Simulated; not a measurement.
## Au_Zn (+1) in a 72-atom cell of ZnO (P6_3mc)

Aim: the structure, spin and electronic states of Au_Zn in ZnO (P6_3mc) with charge +1. The model is a cell of 72 host atoms with 1 Zn taken out and 1 Au put in.

Calculated with an electronic-structure code; plane-wave PAW DFT, r2SCAN; relaxation and single points of a defect supercell at fixed charge in a uniform background.

## Step 1: Set-up

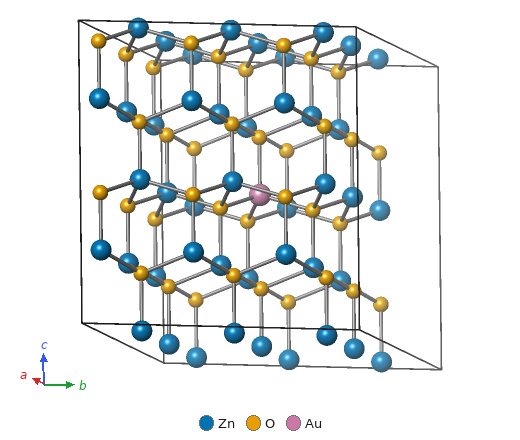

Start, viewed slightly off an axis; zinc blue, oxygen orange, gold pink. Some periodic images of atoms are drawn too.

The cell holds 72 atoms: 35 Zn, 36 O and 1 Au. Cell: a = 9.705 Å, b = 9.705 Å, c = 10.424 Å, α = 90.0°, β = 90.0°, γ = 120.0°. It derives from ZnO (space group P6_3mc). Nearest the centre at fractional (0.444, 0.556, 0.500): Au38 at 0.00 Å, O11 at 1.97 Å, O43 at 1.97 Å, O35 at 1.97 Å, O40 at 1.98 Å, Zn9 at 3.21 Å, Zn41 at 3.21 Å, Zn13 at 3.21 Å. The cell carries charge +1.

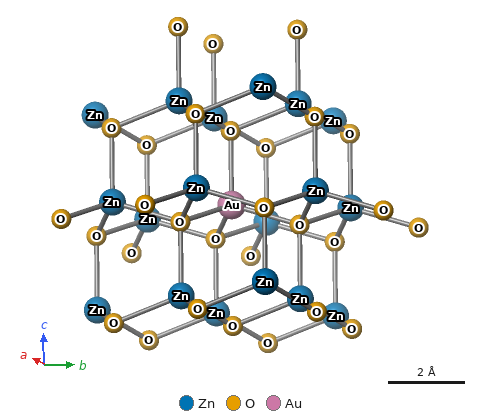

The atoms within 5 Å of the centre.

The host's dielectric constants go in as inputs: (5.30, 5.30, 5.34) for the electrons alone, (10.07, 10.07, 10.93) with the ions, from a response run on this crystal (DFPT, PBEsol) at that run's own cell.

The cell's shortest repeat is 9.7 Å.

The total moment is held at 2 μB.

## Step 2: Geometry, r2SCAN

Each atom starts 0.05 Å or so off its site in a random direction: a symmetric start keeps its symmetry, and would miss off-centre moves and Jahn–Teller distortions. Forces are taken at one point at (¼, ¼, ¼). The cell holds 1 electron fewer than the neutral one, with a uniform background that keeps it neutral on the whole. The moment is locked at 2 μB to get this spin state; other moments, where tried, are runs of their own.

The input, qp1_M2.relax/input.yaml:

```yaml
crystal:
  lattice:
    - [9.70468648, 0.0, 0.0]
    - [-4.85234324, 8.40450503, 0.0]
    - [0.0, 0.0, 10.424417]
  atoms:
    - { symbol: Zn, position: [0.22222222, 0.11111111, 0.25020876] }
    - { symbol: Zn, position: [0.11111111, 0.22222222, 0.00020876] }
    - { symbol: O, position: [0.22222222, 0.11111111, 0.43994624] }
    - { symbol: O, position: [0.11111111, 0.22222222, 0.18994624] }
    - { symbol: Zn, position: [0.22222222, 0.11111111, 0.75020876] }
    - { symbol: Zn, position: [0.11111111, 0.22222222, 0.50020876] }
    - { symbol: O, position: [0.22222222, 0.11111111, 0.93994624] }
    - { symbol: O, position: [0.11111111, 0.22222222, 0.68994624] }
    - { symbol: Zn, position: [0.22222222, 0.44444444, 0.25020876] }
    - { symbol: Zn, position: [0.11111111, 0.55555556, 0.00020876] }
    - { symbol: O, position: [0.22222222, 0.44444444, 0.43994624] }
    - { symbol: O, position: [0.11111111, 0.55555556, 0.18994624] }
    - { symbol: Zn, position: [0.22222222, 0.44444444, 0.75020876] }
    - { symbol: Zn, position: [0.11111111, 0.55555556, 0.50020876] }
    - { symbol: O, position: [0.22222222, 0.44444444, 0.93994624] }
    - { symbol: O, position: [0.11111111, 0.55555556, 0.68994624] }
    - { symbol: Zn, position: [0.22222222, 0.77777778, 0.25020876] }
    - { symbol: Zn, position: [0.11111111, 0.88888889, 0.00020876] }
    - { symbol: O, position: [0.22222222, 0.77777778, 0.43994624] }
    - { symbol: O, position: [0.11111111, 0.88888889, 0.18994624] }
    - { symbol: Zn, position: [0.22222222, 0.77777778, 0.75020876] }
    - { symbol: Zn, position: [0.11111111, 0.88888889, 0.50020876] }
    - { symbol: O, position: [0.22222222, 0.77777778, 0.93994624] }
    - { symbol: O, position: [0.11111111, 0.88888889, 0.68994624] }
    - { symbol: Zn, position: [0.55555556, 0.11111111, 0.25020876] }
    - { symbol: Zn, position: [0.44444444, 0.22222222, 0.00020876] }
    - { symbol: O, position: [0.55555556, 0.11111111, 0.43994624] }
    - { symbol: O, position: [0.44444444, 0.22222222, 0.18994624] }
    - { symbol: Zn, position: [0.55555556, 0.11111111, 0.75020876] }
    - { symbol: Zn, position: [0.44444444, 0.22222222, 0.50020876] }
    - { symbol: O, position: [0.55555556, 0.11111111, 0.93994624] }
    - { symbol: O, position: [0.44444444, 0.22222222, 0.68994624] }
    - { symbol: Zn, position: [0.55555556, 0.44444444, 0.25020876] }
    - { symbol: Zn, position: [0.44444444, 0.55555556, 0.00020876] }
    - { symbol: O, position: [0.55555556, 0.44444444, 0.43994624] }
    - { symbol: O, position: [0.44444444, 0.55555556, 0.18994624] }
    - { symbol: Zn, position: [0.55555556, 0.44444444, 0.75020876] }
    - { symbol: Au, position: [0.44444444, 0.55555556, 0.50020876] }
    - { symbol: O, position: [0.55555556, 0.44444444, 0.93994624] }
    - { symbol: O, position: [0.44444444, 0.55555556, 0.68994624] }
    - { symbol: Zn, position: [0.55555556, 0.77777778, 0.25020876] }
    - { symbol: Zn, position: [0.44444444, 0.88888889, 0.00020876] }
    - { symbol: O, position: [0.55555556, 0.77777778, 0.43994624] }
    - { symbol: O, position: [0.44444444, 0.88888889, 0.18994624] }
    - { symbol: Zn, position: [0.55555556, 0.77777778, 0.75020876] }
    - { symbol: Zn, position: [0.44444444, 0.88888889, 0.50020876] }
    - { symbol: O, position: [0.55555556, 0.77777778, 0.93994624] }
    - { symbol: O, position: [0.44444444, 0.88888889, 0.68994624] }
    - { symbol: Zn, position: [0.88888889, 0.11111111, 0.25020876] }
    - { symbol: Zn, position: [0.77777778, 0.22222222, 0.00020876] }
    - { symbol: O, position: [0.88888889, 0.11111111, 0.43994624] }
    - { symbol: O, position: [0.77777778, 0.22222222, 0.18994624] }
    - { symbol: Zn, position: [0.88888889, 0.11111111, 0.75020876] }
    - { symbol: Zn, position: [0.77777778, 0.22222222, 0.50020876] }
    - { symbol: O, position: [0.88888889, 0.11111111, 0.93994624] }
    - { symbol: O, position: [0.77777778, 0.22222222, 0.68994624] }
    - { symbol: Zn, position: [0.88888889, 0.44444444, 0.25020876] }
    - { symbol: Zn, position: [0.77777778, 0.55555556, 0.00020876] }
    - { symbol: O, position: [0.88888889, 0.44444444, 0.43994624] }
    - { symbol: O, position: [0.77777778, 0.55555556, 0.18994624] }
    - { symbol: Zn, position: [0.88888889, 0.44444444, 0.75020876] }
    - { symbol: Zn, position: [0.77777778, 0.55555556, 0.50020876] }
    - { symbol: O, position: [0.88888889, 0.44444444, 0.93994624] }
    - { symbol: O, position: [0.77777778, 0.55555556, 0.68994624] }
    - { symbol: Zn, position: [0.88888889, 0.77777778, 0.25020876] }
    - { symbol: Zn, position: [0.77777778, 0.88888889, 0.00020876] }
    - { symbol: O, position: [0.88888889, 0.77777778, 0.43994624] }
    - { symbol: O, position: [0.77777778, 0.88888889, 0.18994624] }
    - { symbol: Zn, position: [0.88888889, 0.77777778, 0.75020876] }
    - { symbol: Zn, position: [0.77777778, 0.88888889, 0.50020876] }
    - { symbol: O, position: [0.88888889, 0.77777778, 0.93994624] }
    - { symbol: O, position: [0.77777778, 0.88888889, 0.68994624] }
  host:
    repeats: [3, 3, 2]
    atoms:
      - { symbol: Zn, position: [0.66666667, 0.33333333, 0.50041752] }
      - { symbol: Zn, position: [0.33333333, 0.66666667, 0.00041752] }
      - { symbol: O, position: [0.66666667, 0.33333333, 0.87989248] }
      - { symbol: O, position: [0.33333333, 0.66666667, 0.37989248] }
total_charge: 1
basis:
  ecutwfc: 500
  xc_grid: 2
hamiltonian:
  xc: r2scan
  pseudopotentials: { kind: paw, paw: { folder: soft_1 } }
kpoints:
  mp_grid: { grid: [1, 1, 1], shift: [0.25, 0.25, 0.25] }
magnetization:
  spin_polarized: true
  initial_magnetization: 2
  spin_locking: { lock_magnetization: hard }
scf:
  occupations: { method: fixed }
  max_iter: 100
output:
  forces: true
  charged_corrections:
    epsilon: [5.3, 5.3, 5.34]
    static_epsilon: [10.07, 10.07, 10.93]
    defect_position: [0.444444, 0.555556, 0.500209]
relax:
  f_tol: 0.02
  max_steps: 80
  random_displacement: { amplitude: 0.05, seed: 6271 }
checkpoint:
  write: "../qp1_M2.relax.run"
  compress: false
  write_wavefunctions: true
  write_every: 100000
```

Run with:

```bash
dft run input.yaml --threads 4 --pin off --max-ram 15073MiB --backend cpu --events-out ev --progress --plain --runs-dir out
```

Numbers of over 12 decimals in the logs are rounded to 6 here.

Output:

```text
[... repeated set-up lines and file paths are left out, and long positions are rounded to six places ...]
Warning: This run holds its total moment fixed (magnetization.spin_locking.lock_magnetization: hard) and mixes its density by anderson or broyden (scf.mixing.algorithm, typed or taken by auto). [...]
Engine: dft, aarch64-unknown-linux-gnu
Pseudopotentials: kind: paw
Pseudopotential: Zn, paw, valence charge 12, recommended cutoff 500 eV (meta_gga), soft_1/Zn.paw
Pseudopotential: O, paw, valence charge 6, recommended cutoff 500 eV (meta_gga), soft_1/O.paw
Pseudopotential: Au, paw, valence charge 19, recommended cutoff 500 eV (meta_gga), soft_1/Au.paw
Functional definition: r2SCAN
  parameter k0 = 0.174
  parameter k1 = 0.065
  parameter a1 = 4.9479
  exchange = r2scan_x(k0 = k0, k1 = k1, a1 = a1)
  correlation = r2scan_c
Crystal: 72 atoms, lattice volume = 850.248 Å³
Basis set: ecut = 500 eV, 21561 PW (Γ), exchange–correlation on 144×144×160 points (8 copies of the dense FFT grid, shifted against one another)
Bands: 400, of which v1, the nominal top of the filled ones, is band 327 counted from 1 (326 counted from 0)
Symmetry: 1 space group operations
k-points: 1
Non-local potential: Zn, projectors of the file, l = 0: 2, l = 1: 2, l = 2: 3, l = 3: 1
Non-local potential: O, projectors of the file, l = 0: 2, l = 1: 2, l = 2: 1
Non-local potential: Au, projectors of the file, l = 0: 3, l = 1: 2, l = 2: 2, l = 3: 1
PAW form: soft (Blöchl's): semilocal exchange-correlation on the pseudo side does not see the compensation charge
PAW frozen core: Zn, regenerated for the run's functional (the file was generated under x = pbe(κ = 0.804, μ = 0.219515), c = pbe(β = 0.066725))
PAW frozen core: O, regenerated for the run's functional (the file was generated under x = pbe(κ = 0.804, μ = 0.219515), c = pbe(β = 0.066725))
PAW frozen core: Au, regenerated for the run's functional (the file was generated under x = pbe(κ = 0.804, μ = 0.219515), c = pbe(β = 0.066725))
PAW one-centre angular grid: Zn, 590 points (default); XC on 160 Gauss nodes
PAW one-centre angular grid: O, 302 points (default); XC on 160 Gauss nodes
PAW one-centre angular grid: Au, 590 points (default); XC on 160 Gauss nodes
Initial density: superposition of atomic densities (chi_scale 0.1, normalization cell, long waves kept (reshape's long-wave potential 0.45 eV rms))
Starting moments: Σ|m| = 2 μB on 72 of 72 sites
Initial wavefunctions: pseudopotential atomic-orbital guess
Functional: x = r2scan, c = r2scan; τ floored in thin density (d = 2e-4 eV/Å³)
SCF iter   1: F=—  HF=-150095.500041 eV  |F-HF|=—  |Δ(HF+E_count)|=         —  Δρ=8.94e-2 (↑7.74e-2 ↓8.94e-2)  dr2=4.23e2  dr2_τ=2.61e0  dr2_m=6.57e-1  M=2.000 μB ∫|m|=2.008 μB  β_m=1.20  ethr=3.10e-3  ⟨swp⟩=5.0  Hψ=3586  notcnv=0  defer=134
preconditioner: auto → Resta (q_TF=auto, 2.612 Å⁻¹)  ε∞=5.6  [insulator: Δε(μ)=0.095 eV  Ē_g=15.027 eV  n_scr=242 (ndim 8)  ℏωp=32.4 eV  f_vac=0.000  ε∞_Penn≈5.6]
spin=Collinear: Resta preconditioning applied to the charge; magnetization (m = ρ↑ − ρ↓) channel mixes plain (no charge-response kernel on spin).
SCF iter   2: F=—  HF=-150061.564488 eV  |F-HF|=—  |Δ(HF+E_count)|=    3.39e1  Δρ=4.07e-2 (↑3.82e-2 ↓4.07e-2)  dr2=3.62e1  dr2_τ=2.99e0  dr2_m=7.46e-1  M=2.000 μB ∫|m|=2.043 μB  β_m=1.20  ethr=3.10e-3  ⟨swp⟩=3.5  Hψ=2118  notcnv=0  defer=142  κ⁻¹=1.0e0(r=1)
SCF iter   3: F=—  HF=-150058.609149 eV  |F-HF|=—  |Δ(HF+E_count)|=    2.96e0  Δρ=2.49e-2 (↑2.49e-2 ↓2.45e-2)  dr2=1.40e1  dr2_τ=8.52e-2  dr2_m=2.30e-1  M=2.000 μB ∫|m|=2.287 μB  β_m=1.20  ethr=3.10e-3  ⟨swp⟩=2.0  Hψ=1535  notcnv=0  defer=141  κ⁻¹=1.4e-2(r=2)
SCF iter   4: F=—  HF=-150056.466654 eV  |F-HF|=—  |Δ(HF+E_count)|=    2.14e0  Δρ=1.07e-2 (↑1.07e-2 ↓1.00e-2)  dr2=3.08e0  dr2_τ=3.83e-2  dr2_m=1.39e-1  M=2.000 μB ∫|m|=2.288 μB  β_m=1.20  ethr=2.13e-3  ⟨swp⟩=2.5  Hψ=1536  notcnv=0  defer=142  κ⁻¹=5.9e-3(r=3)
SCF iter   5: F=—  HF=-150056.600976 eV  |F-HF|=—  |Δ(HF+E_count)|=   1.34e-1  Δρ=5.86e-3 (↑5.86e-3 ↓5.27e-3)  dr2=1.09e0  dr2_τ=1.06e-2  dr2_m=1.06e-2  M=2.000 μB ∫|m|=2.212 μB  β_m=1.20  ethr=4.71e-4  ⟨swp⟩=2.0  Hψ=1318  notcnv=0  defer=142  κ⁻¹=8.4e-4(r=4)
SCF iter   6: F=—  HF=-150056.872766 eV  |F-HF|=—  |Δ(HF+E_count)|=   2.72e-1  Δρ=3.81e-3 (↑3.47e-3 ↓3.81e-3)  dr2=2.74e-1  dr2_τ=2.76e-3  dr2_m=2.88e-3  M=2.000 μB ∫|m|=2.183 μB  β_m=1.20  ethr=1.66e-4  ⟨swp⟩=2.5  Hψ=1536  notcnv=0  defer=142  κ⁻¹=1.9e-4(r=5)
SCF iter   7: F=—  HF=-150057.037532 eV  |F-HF|=—  |Δ(HF+E_count)|=   1.65e-1  Δρ=2.70e-3 (↑2.70e-3 ↓2.65e-3)  dr2=1.29e-1  dr2_τ=1.10e-3  dr2_m=2.29e-3  M=2.000 μB ∫|m|=2.189 μB  β_m=1.20  ethr=4.19e-5  ⟨swp⟩=2.5  Hψ=1327  notcnv=0  defer=142  κ⁻¹=4.9e-5(r=6)
SCF iter   8: F=—  HF=-150057.070112 eV  |F-HF|=—  |Δ(HF+E_count)|=   3.26e-2  Δρ=1.24e-3 (↑1.24e-3 ↓9.07e-4)  dr2=2.36e-2  dr2_τ=3.87e-4  dr2_m=1.10e-3  M=2.000 μB ∫|m|=2.206 μB  β_m=1.20  ethr=1.97e-5  ⟨swp⟩=2.5  Hψ=1432  notcnv=0  defer=142  κ⁻¹=1.2e-5(r=7)
SCF iter   9: F=—  HF=-150057.067203 eV  |F-HF|=—  |Δ(HF+E_count)|=   2.91e-3  Δρ=5.31e-4 (↑5.31e-4 ↓4.45e-4)  dr2=3.18e-3  dr2_τ=8.84e-5  dr2_m=4.95e-4  M=2.000 μB ∫|m|=2.205 μB  β_m=1.20  ethr=3.61e-6  ⟨swp⟩=2.0  Hψ=1430  notcnv=0  defer=142  κ⁻¹=5.9e-6(r=8)
[...]
relax step   7: F+E_penalty+E_count = -150059.73177017 eV  Δ(F+E_penalty+E_count) = -4.422e-4 eV  max|allowed force component| = 1.023e-2 eV/Å  Δτ_max = 0.0100 Å  (9 SCF iters, accepted)
NSCF: frozen V_eff on 1 k-points
the band table was solved once a step of the walk had ended and its energy, with any forces and stress, was formed, with the checks that follow a solve (3111 applications of the Hamiltonian). They found nothing against the state; [...]
iter 1 solved again at ethr=6.33e-12 eV; its pass at ethr=3.10e-3 eV (dr2=4.14e-8 eV) is discarded
SCF iter   1: F=—  HF=-150059.731770 eV  |F-HF|=—  |Δ(HF+E_count)|=         —  Δρ=1.39e-6 (↑1.39e-6 ↓1.34e-6)  dr2=4.13e-8  dr2_τ=4.19e-10  dr2_m=3.92e-10  M=2.000 μB ∫|m|=2.298 μB  β_m=1.20  ethr=6.33e-12  ⟨swp⟩=2.0  Hψ=2835  notcnv=0
SCF iter   2: F=-150059.731770 eV  HF=-150059.731770 eV  |F-HF|=7.10e-9  |Δ(HF+E_count)|=   1.14e-8  Δρ=9.93e-7 (↑9.93e-7 ↓9.84e-7)  dr2=2.45e-8  dr2_τ=1.95e-10  dr2_m=1.75e-11  M=2.000 μB ∫|m|=2.298 μB  ethr=6.32e-12  ⟨swp⟩=2.0  Hψ=1462  notcnv=0
SCF 8 converged in 2 iterations: F = -150059.731770 eV  dr2 = 2.45e-8
NSCF: frozen V_eff on 1 k-points
the band table was solved once a step of the walk had ended and its energy, with any forces and stress, was formed, with the checks that follow a solve (2244 applications of the Hamiltonian). They found nothing against the state; [...]
SCF converged after 2 iterations
Stability not checked: this state was not tested for a lower state beside it, because the mixer in use, unlike msr1, does not test its closes by its own steps (another_mixer; see scf.mixing.algorithm and scf.lower_state_search)
Magnetization: 2.0000 μB (328.0000 up, 326.0000 down)
Absolute magnetization: 2.3053 μB (∫|ρ↑−ρ↓|, with the PAW one-centre terms)
Spin contamination: 0.0105 ħ² per cell (⟨S²⟩ above its minimum at these occupations)
Per-site moments (μB) at R_I (Å): [(0.000993577, 0.809677), (0.00133251, 0.809540), (0.00500384, 0.803434), [... 69 left out ...]
Free energy (F): -150059.731770 eV
Harris-Foulkes:  -150059.731770 eV  (|F-HF|=7.10e-9)
Internal energy: -150059.731770 eV  (E = F + TS)
E sigma→0 (E₀):  -150059.731770 eV
Fermi energy:    6.956635 (↑ 6.956635, ↓ 6.948818) eV
--- Per-component energies (eV) ---
  E_band       = 499.080479
  E_kinetic    = 11756.301753
  E_local      = -80211.277924  (includes V_loc(G=0)·N_el)
  E_nonlocal   = 31072.361791
  E_hartree    = 30337.414831
  E_xc         = -5171.264558
  E_vxc        = -5711.778491  (∫ρ·V_xc dr)
  E_paw        = -82833.308545  (= ΣΔE_a)
  E_vpaw       = -17421.067221  (= ΣTr[D̂ρ^β])
  E_aug_tail   = 0.011879  (compensation charges beyond the density's cutoff)
  E_vtau       = 339.700977  (kinetic-family band-sum trace: ∫τ·v_τ [+ j·A + Jᵃ·Aᵃ] dr)
  E_ewald      = -55002.253078
  E_core_change = -7.717919  (= ΣΔE_core)
  E_smearing   = -0.000000  (= −TS)
  E_closure    = -0.000000  (closes the sum)
  E_deformation_potential = 14.356952  (in the stress; not in F)
  Σ components = -150059.731770   (vs F -150059.731770, Δ=0.00e0)
--- Forces (eV/Å), atoms counted from 1 ---
  atom   1  Zn    -0.00116542    -0.00057891     0.00004129
  atom   2  Zn    -0.00045525    -0.00269109     0.00305259
  [... 6 atoms left out ...]
  atom   9  Zn    -0.00512976    -0.00368167    -0.00129368
  [... 1 atom left out ...]
  atom  11  O     -0.00065327    -0.00838745     0.00123992
  [... 1 atom left out ...]
  atom  13  Zn     0.00258285    -0.00117344    -0.00508272
  [... 19 atoms left out ...]
  atom  33  Zn     0.00456866    -0.00203094    -0.00013606
  [... 1 atom left out ...]
  atom  35  O     -0.00225030     0.00082374    -0.00049224
  [... 2 atoms left out ...]
  atom  38  Au     0.00399583     0.01025464     0.00375908
  [... 1 atom left out ...]
  atom  40  O     -0.00047003    -0.00135351    -0.00086828
  atom  41  Zn     0.00094503     0.00706912    -0.00127558
  [... 1 atom left out ...]
  atom  43  O      0.00264609    -0.00323024     0.00296527
  [... 1 atom left out ...]
  atom  45  Zn     0.00221857    -0.00009382    -0.00486108
  [... 27 atoms left out ...]
  max |Σ_I F_I| component: 1.81e-2 eV/Å
--- Charged-cell corrections in eV (Makov–Payne, q = +1.000 e, ε = [10.070, 10.070, 10.930]) ---
  F (periodic)     = -150059.731770  (uncorrected; the corrections below are reported, never added to it)
  E_corr1          = +0.209311  (monopole, q²α_M/2ε̄L, of the cell on which ε is isotropic)
  F Makov-Payne    = -150059.522459  (F + E_corr1; no measured alignment; for a localised charge, not one spread in a band: unchecked)
  no potential alignment in this run, which stands beside a crystal: run the host's input off dft write-host-input, and read the two finished runs by dft place-levels (neither reads a slab, a wire or a sheet, whose cell leaves a vacuum)
--- Band table (eV) ---
  k-point 0 ↑: bands = ["-100.4537", "-51.3472", "-51.2845", "-51.1771", [... 392 left out ...] "18.0365", "18.0610", "18.0859", "18.1189"]
  k-point 0 ↓: bands = ["-99.9579", "-50.7187", "-50.6643", "-50.6200", [... 392 left out ...] "18.0486", "18.0691", "18.0916", "18.1251"]
--- Relaxed structure (7 steps of the walk, 7 accepted, 0 SCFs on fresh bases) ---
  F+E_penalty+E_count = -150059.73177017 eV   max|allowed force component| = 1.023e-2 eV/Å
  atoms:
    - { symbol: Zn, position: [0.222732, 0.109205, 0.249366] }
    - { symbol: Zn, position: [0.110971, 0.220319, -0.001525] }
    [... 6 atoms left out ...]
    - { symbol: Zn, position: [0.215626, 0.438335, 0.244326] }
    [... 1 atom left out ...]
    - { symbol: O, position: [0.188849, 0.416274, 0.436632] }
    [... 1 atom left out ...]
    - { symbol: Zn, position: [0.217878, 0.441026, 0.752052] }
    [... 19 atoms left out ...]
    - { symbol: Zn, position: [0.555225, 0.445647, 0.246602] }
    [... 1 atom left out ...]
    - { symbol: O, position: [0.554836, 0.446058, 0.438446] }
    [... 2 atoms left out ...]
    - { symbol: Au, position: [0.423979, 0.576529, 0.481004] }
    [... 1 atom left out ...]
    - { symbol: O, position: [0.443029, 0.558478, 0.692147] }
    - { symbol: Zn, position: [0.562422, 0.785090, 0.244793] }
    [... 1 atom left out ...]
    - { symbol: O, position: [0.584412, 0.811945, 0.437171] }
    [... 1 atom left out ...]
    - { symbol: Zn, position: [0.560308, 0.783582, 0.752161] }
    [... 27 atoms left out ...]
```

Run time: 11 min. Hardware: 4 threads of Arm Neoverse V1, shared host; peak memory 5.1 GiB.

(Continued in part 2 of 2.)

[Logs are printed without paths, hosts, clocks, repeated set-up lines and the standing remarks that a program may print on its own settings, such as how far it seeks lower states.]

[Hosts, paths, dates, database ids (printed as entryN), source tags and the programs' standing remarks are cut or masked in the printed files.]

[A defect's name tells the site on which it was built; relaxed atoms can leave that site.]

[For some hosts the program warned that the k-mesh of the response run may be too coarse for force constants and the static dielectric constant; such warnings are not shown here.]
